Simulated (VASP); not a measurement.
# A few sheets of TiTe2: what the settings do to the work function

How far does the level below the vacuum of a few sheets of TiTe2 depend on the numerical settings, and how far on the functional?

Calculated with VASP 6.6.1; LDA, no spin polarisation; plane waves and PAW (Te, Ti), in the first sound run; inputs show where later runs differ.

**1. The starting structure**

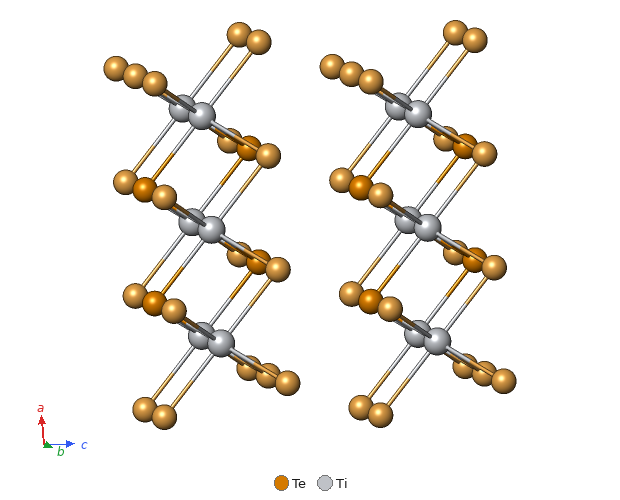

Start, viewed from the side, with the c axis across the page; tellurium orange, titanium light grey. 2×1×1 cells are drawn. Some periodic images of atoms are drawn too.

The cell holds 6 atoms: 4 Te and 2 Ti. Its edges and angles: a = 3.777 Å, b = 3.777 Å, c = 24.913 Å, α = 90.0°, β = 90.0°, γ = 120.0°. It derives from TiTe2. a few sheets cut from a layered arrangement of the crystal. Vacuum lies along c.

**2. The base run**

The base run sets the number that all others are held against.

Contents of INCAR:

```
SYSTEM = TiTe2
PREC = Normal
ENCUT = 350
EDIFF = 1E-06
NELM = 120
ISMEAR = 0
SIGMA = 0.05
LREAL = .FALSE.
ALGO = Normal
GGA = CA
NBANDS = 22
LASPH = .TRUE.
LORBIT = 11
LWAVE = .FALSE.
LCHARG = .FALSE.
KPAR = 4
IDIPOL = 3
LDIPOL = .TRUE.
DIPOL = 0.5 0.5 0.5
LVHAR = .TRUE.
LVACPOTAV = .TRUE.
NEDOS = 1500
```

Contents of POSCAR:

```
TiTe2
1.0
    3.7770000000      0.0000000000      0.0000000000
   -1.8885000000      3.2709779500      0.0000000000
    0.0000000000      0.0000000000     24.9133488000
Te Ti
4 2
Direct
    0.6666666670      0.3333333330      0.6989565690
    0.3333333330      0.6666666670      0.5618674600
    0.6666666670      0.3333333330      0.4381325400
    0.3333333330      0.6666666670      0.3010434310
    0.0000000000      0.0000000000      0.6304120140
    0.0000000000      0.0000000000      0.3695879860
```

Contents of KPOINTS:

```
Automatic mesh
0
Gamma
9 9 1
0 0 0
```

The projector-augmented-wave data sets are Te and Ti (PBE family, release 64).

Launch:

```
mpirun -np 4 vasp_std
```

The program printed:

```text
[banner, memory and clock lines left out]
running    4 mpi-ranks, on    1 nodes
 distrk:  each k-point on    1 cores,    4 groups
 distr:  one band on    1 cores,    1 groups

 POSCAR found type information on POSCAR TeTi
 POSCAR found :  2 types and       6 ions
|                                                                             |
|               ----> ADVICE to this user running VASP <----                  |
|                                                                             |
|     You enforced a specific xc type in the INCAR file but a different       |
|     [... a line on the potential file left out ...]
|     I HOPE YOU KNOW WHAT YOU ARE DOING!                                     |
|                                                                             |

 LDA part: xc-table for (Slater(with rela. corr.)+CA(PZ))
 , standard interpolation
 POSCAR, INCAR and KPOINTS ok, starting setup
 FFT: planning ... GRIDC
 FFT: planning ... GRID_SOFT
 FFT: planning ... GRID
 WAVECAR not read
 entering main loop
       N       E                     dE             d eps       ncg     rms          rms(c)
DAV:   1     0.179146153862E+03    0.17915E+03   -0.83887E+03   528   0.809E+02
DAV:   2    -0.162061875778E+02   -0.19535E+03   -0.18646E+03   696   0.190E+02
DAV:   3    -0.399113671188E+02   -0.23705E+02   -0.22500E+02   716   0.701E+01
DAV:   4    -0.410049490230E+02   -0.10936E+01   -0.10839E+01   760   0.165E+01
DAV:   5    -0.410265066467E+02   -0.21558E-01   -0.21535E-01   724   0.269E+00    0.192E+01
DAV:   6    -0.407723877952E+02    0.25412E+00   -0.59508E+01   684   0.406E+01    0.183E+01
DAV:   7    -0.382056880711E+02    0.25667E+01   -0.74279E+01   750   0.607E+01    0.121E+01
DAV:   8    -0.371261374805E+02    0.10796E+01   -0.36811E+00   580   0.100E+01    0.689E+00
DAV:   9    -0.362388951075E+02    0.88724E+00   -0.29619E+00   730   0.103E+01    0.213E+00
DAV:  10    -0.362245142055E+02    0.14381E-01   -0.58032E-02   658   0.138E+00    0.148E+00
DAV:  11    -0.362103255257E+02    0.14189E-01   -0.31687E-02   688   0.121E+00    0.777E-01
DAV:  12    -0.362084059239E+02    0.19196E-02   -0.70273E-03   650   0.517E-01    0.206E-01
DAV:  13    -0.362082777068E+02    0.12822E-03   -0.21445E-03   776   0.264E-01    0.102E-01
DAV:  14    -0.362082375245E+02    0.40182E-04   -0.41462E-04   540   0.123E-01    0.737E-02
DAV:  15    -0.362084225855E+02   -0.18506E-03   -0.58159E-04   622   0.126E-01    0.733E-02
DAV:  16    -0.362084814805E+02   -0.58895E-04   -0.39468E-05   594   0.439E-02    0.483E-02
DAV:  17    -0.362085774155E+02   -0.95935E-04   -0.37194E-05   560   0.311E-02    0.345E-02
DAV:  18    -0.362086814679E+02   -0.10405E-03   -0.31843E-05   546   0.224E-02    0.218E-02
DAV:  19    -0.362087127887E+02   -0.31321E-04   -0.31948E-06   462   0.838E-03    0.134E-02
DAV:  20    -0.362087612201E+02   -0.48431E-04   -0.56839E-06   474   0.821E-03    0.610E-03
DAV:  21    -0.362087895942E+02   -0.28374E-04   -0.40727E-06   494   0.112E-02    0.107E-02
DAV:  22    -0.362088109350E+02   -0.21341E-04   -0.11031E-06   354   0.569E-03    0.618E-03
DAV:  23    -0.362088159897E+02   -0.50547E-05   -0.21296E-07   264   0.192E-03    0.471E-03
DAV:  24    -0.362088196621E+02   -0.36724E-05   -0.77604E-07   304   0.597E-03    0.323E-03
DAV:  25    -0.362088231780E+02   -0.35159E-05   -0.85977E-07   340   0.336E-03    0.193E-03
DAV:  26    -0.362088232353E+02   -0.57298E-07   -0.99520E-08   264   0.210E-03
|                                                                             |
|           W    W    AA    RRRRR   N    N  II  N    N   GGGG   !!!           |
|           W    W   A  A   R    R  NN   N  II  NN   N  G    G  !!!           |
|           W    W  A    A  R    R  N N  N  II  N N  N  G       !!!           |
|           W WW W  AAAAAA  RRRRR   N  N N  II  N  N N  G  GGG   !            |
|           WW  WW  A    A  R   R   N   NN  II  N   NN  G    G                |
|           W    W  A    A  R    R  N    N  II  N    N   GGGG   !!!           |
|                                                                             |
|     Did not find any points to average over, which means that no vacuum     |
|     field-free region was found. Please increase the size of  your cell     |
|     in the dimension of the dipole correction to obtain accurate            |
|     workfunction values.                                                    |
|                                                                             |

   1 F= -.36208823E+02 E0= -.36205934E+02  d E =-.577939E-02
```

The job ended after 7.4 s (4 MPI ranks of Intel Xeon 6975P-C (Granite Rapids), shared host; peak memory 0.74 GiB).

Lines that name or quote the potential files are left out of all logs, and their timing lines are given in words.

From OUTCAR (step 2):

```text
ion  position               nearest neighbor table
   1  0.667  0.333  0.699-   5 2.77   5 2.77   5 2.77
   2  0.333  0.667  0.562-   5 2.77   5 2.77   5 2.77
   3  0.667  0.333  0.438-   6 2.77   6 2.77   6 2.77
   4  0.333  0.667  0.301-   6 2.77   6 2.77   6 2.77
   5  0.000  0.000  0.630-   2 2.77   2 2.77   2 2.77   1 2.77   1 2.77   1 2.77
   6  0.000  0.000  0.370-   3 2.77   3 2.77   3 2.77   4 2.77   4 2.77   4 2.77

  LATTYP: Found a hexagonal cell.
 ALAT       =     3.7770000000
 C/A-ratio  =     6.5960679905

 Subroutine GETGRP returns: Found 12 space group operations
 (whereof 12 operations were pure point group operations)

The static configuration has the point symmetry D_3d.

 Found     12 irreducible k-points:

   k-points           NKPTS =     12   k-points in BZ     NKDIM =     12   number of bands    NBANDS=     22

   dimension x,y,z NGX =    18 NGY =   18 NGZ =  120
   dimension x,y,z NGXF=    36 NGYF=   36 NGZF=  240

   ENCUT  =  350.0 eV  25.72 Ry    5.07 a.u.   5.76  5.76 38.00*2*pi/ulx,y,z

   NELECT =      32.0000    total number of electrons

 k-points in reciprocal lattice and weights: Automatic mesh
   0.00000000  0.00000000  0.00000000       0.012
   0.11111111  0.00000000  0.00000000       0.074
   0.22222222  0.00000000  0.00000000       0.074
   0.33333333  0.00000000  0.00000000       0.074
   0.44444444  0.00000000  0.00000000       0.074
   0.11111111  0.11111111  0.00000000       0.074
   0.22222222  0.11111111  0.00000000       0.148
   0.33333333  0.11111111  0.00000000       0.148
   0.44444444  0.11111111  0.00000000       0.074
   0.22222222  0.22222222  0.00000000       0.074
   0.33333333  0.22222222  0.00000000       0.148
   0.33333333  0.33333333  0.00000000       0.025

 dipolmoment           0.000000      0.000000      0.000000 electrons x Angstroem

 average (electrostatic) potential at core
       1 -93.2597       2 -93.4057       3 -93.4057       4 -93.2597       5 -29.5389
       6 -29.5389

 E-fermi :   0.2515

 k-point     1 :       0.0000    0.0000    0.0000
  band No.  band energies     occupation
    ...
      8      -1.3147      2.00000
      9      -1.3147      2.00000
     10      -1.2772      2.00000
     11      -1.2772      2.00000
     12      -0.1459      2.00000
     13       0.6364      0.00000
     14       0.6364      0.00000
     15       0.6422      0.00000
     16       0.6422      0.00000
     17       0.7148      0.00000
    ...

 k-point     2 :       0.1111    0.0000    0.0000
  band No.  band energies     occupation
    ...
     11      -0.9368      2.00000
     12      -0.2714      2.00000
     13      -0.1150      2.00000
     14       0.0316      2.00000
     15       0.2422      1.20598
     16       0.3158      0.06893
     17       0.6475      0.00000
     18       0.8016      0.00000
     19       1.3682      0.00000
     20       1.4859      0.00000
    ...

 k-point     3 :       0.2222    0.0000    0.0000
  band No.  band energies     occupation
    ...
     12      -1.2236      2.00000
     13      -0.8560      2.00000
     14      -0.2474      2.00000
     15      -0.1509      2.00000
     16      -0.1182      2.00000
     17       0.4586      0.00000
     18       0.5841      0.00000
     19       1.4188      0.00000
     20       1.5692      0.00000
     21       1.7065      0.00000
    ...

  Total       -4.5913706     -4.5913706     -2.6173918      0.0000000      0.0000000      0.0000000
  in kB      -23.8999073    -23.8999073    -13.6245639      0.0000000      0.0000000      0.0000000
  external PRESSURE =     -20.4747929 kB  Pullay stress =       0.0000000 kB

  energy-cutoff  :      350.00
  volume of cell :      307.79
      direct lattice vectors                 reciprocal lattice vectors
     3.777000000  0.000000000  0.000000000     0.264760392  0.152859484  0.000000000
    -1.888500000  3.270977950  0.000000000     0.000000000  0.305718967  0.000000000
     0.000000000  0.000000000 24.913348800     0.000000000  0.000000000  0.040139124

 POSITION                                       TOTAL-FORCE (eV/Angst)
 -----------------------------------------------------------------------------------
      1.88850      1.09033     17.41335         0.000000     -0.000000     -0.260066
     -0.00000      2.18065     13.99800         0.000000     -0.000000      0.282072
      1.88850      1.09033     10.91535         0.000000      0.000000     -0.282072
     -0.00000      2.18065      7.50000        -0.000000      0.000000      0.260066
      0.00000      0.00000     15.70567        -0.000000     -0.000000     -0.137974
      0.00000      0.00000      9.20767        -0.000000      0.000000      0.137974
 -----------------------------------------------------------------------------------
    total drift:                                0.000000     -0.000000      0.000000

  FREE ENERGIE OF THE ION-ELECTRON SYSTEM (eV)
  ---------------------------------------------------
  free  energy   TOTEN  =       -36.2088232353 eV

  energy  without entropy=      -36.2030438425  energy(sigma->0) =      -36.20593354

 vacuum level on the upper side and lower side of the slab         5.483         5.483

 total charge
# of ion       s       p       d       tot
------------------------------------------
    1        1.392   1.992   0.033   3.416
    2        1.391   1.985   0.037   3.413
    3        1.391   1.985   0.037   3.413
    4        1.392   1.992   0.033   3.416
    5        0.393   0.578   2.392   3.363
    6        0.393   0.578   2.392   3.363
--------------------------------------------------
tot          6.352   9.110   4.922  20.384

[... 3 further parts left out ...]
```

This run has no spin polarisation, although Ti can carry a moment. The PAW data sets were made with PBE, though LDA sets exist; this is a small mismatch. The data set Ti keeps the semicore shell frozen, which is cheaper and a little less accurate.

This step gave:

| Quantity | Value |
| --- | --- |
| electronic cycles | 26 |
| electrons | 32 |
| free energy (TOTEN) | -36.21 eV |
| energy at zero smearing | -36.21 eV |
| Fermi energy | 0.2515 eV |
| metallic | yes |
| dipole moment | 0, 0, 0 e·Å |
| vacuum levels | 5.483, 5.483 eV |
| work functions of the upper and lower face | 5.231, 5.231 eV |
| highest filled level below the vacuum | 5.231 eV |

The planar average of the electrostatic potential oscillates, so the rows of the table below give means over windows of 2.5 Å about each position, cut where the curve ends. Its maxima inside the range that stand out by 2 % of the span (Å: eV): 8.6: -1.95, 12.5: 3.70, 16.3: -1.95. Its minima: 7.5: -15.1, 10.9: -15.2, 14.0: -15.2, 17.4: -15.1.

Zero at the Fermi level. Planar average of the electrostatic potential against height; means over each step:

```csv
height (Å),planar average of the electrostatic potential (eV)
0.0,5.23
2.5,5.23
5.0,4.98
7.5,-6.78
10.0,-6.67
12.5,-1.70
15.0,-6.30
17.5,-6.58
20.0,5.03
22.5,5.23
```

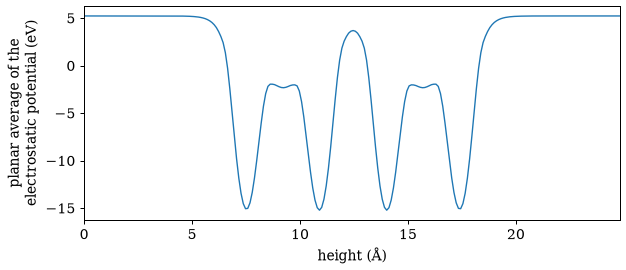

Planar average of the electrostatic potential against height.

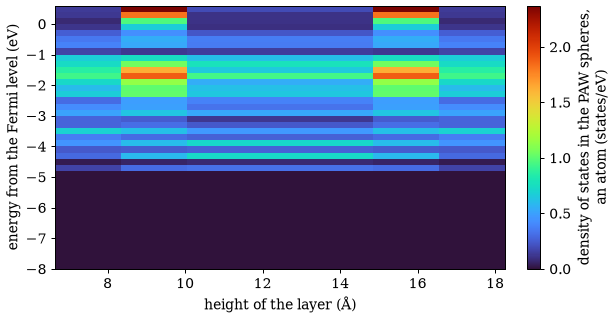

Density of states in the PAW spheres, an atom over height of the layer and energy from the Fermi level.

Force by atom:

```csv
atom,x (eV/Å),y (eV/Å),z (eV/Å),size
Te1,0.000,0.000,-0.260,0.260
Te2,0.000,0.000,0.282,0.282
Te3,0.000,0.000,-0.282,0.282
Te4,0.000,0.000,0.260,0.260
Ti5,0.000,0.000,-0.138,0.138
Ti6,0.000,0.000,0.138,0.138
```

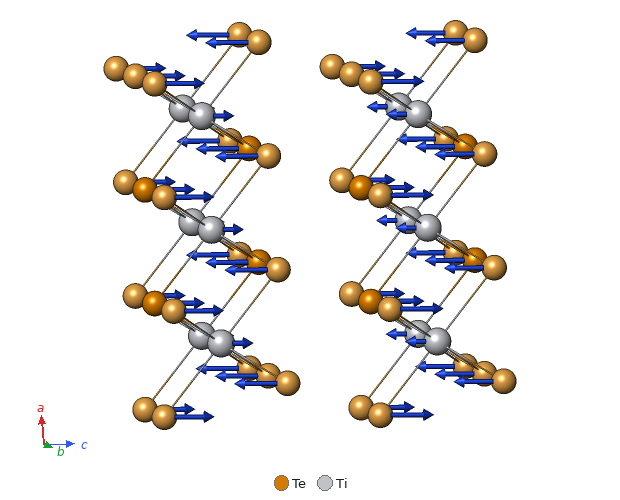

Force as arrows, the longest 0.282 eV/Å. 2×1×1 cells are drawn. Some periodic images of atoms are drawn too.

The highest filled level lies 5.23 eV below the vacuum at the upper face.

The map of layer states is cut here 0.5 eV above the Fermi level, so it leaves out the states above that.

[end of part 1 of 5]

[Lines on the potential files, build, host, timing and source positions are cut from VASP's logs without a mark.]

[Logs are printed without paths, hosts, clocks, repeated set-up lines and the standing remarks that a program may print on its own settings, such as how far it seeks lower states.]

[Hosts, paths, dates, database ids (printed as entryN), source tags and the programs' standing remarks are cut or masked in the printed files.]

[Runs that stopped without an error message from VASP are left out.]

[In band tables of VASP the shares of atoms and orbitals are scaled to a sum of 1 inside the atoms' spheres.]
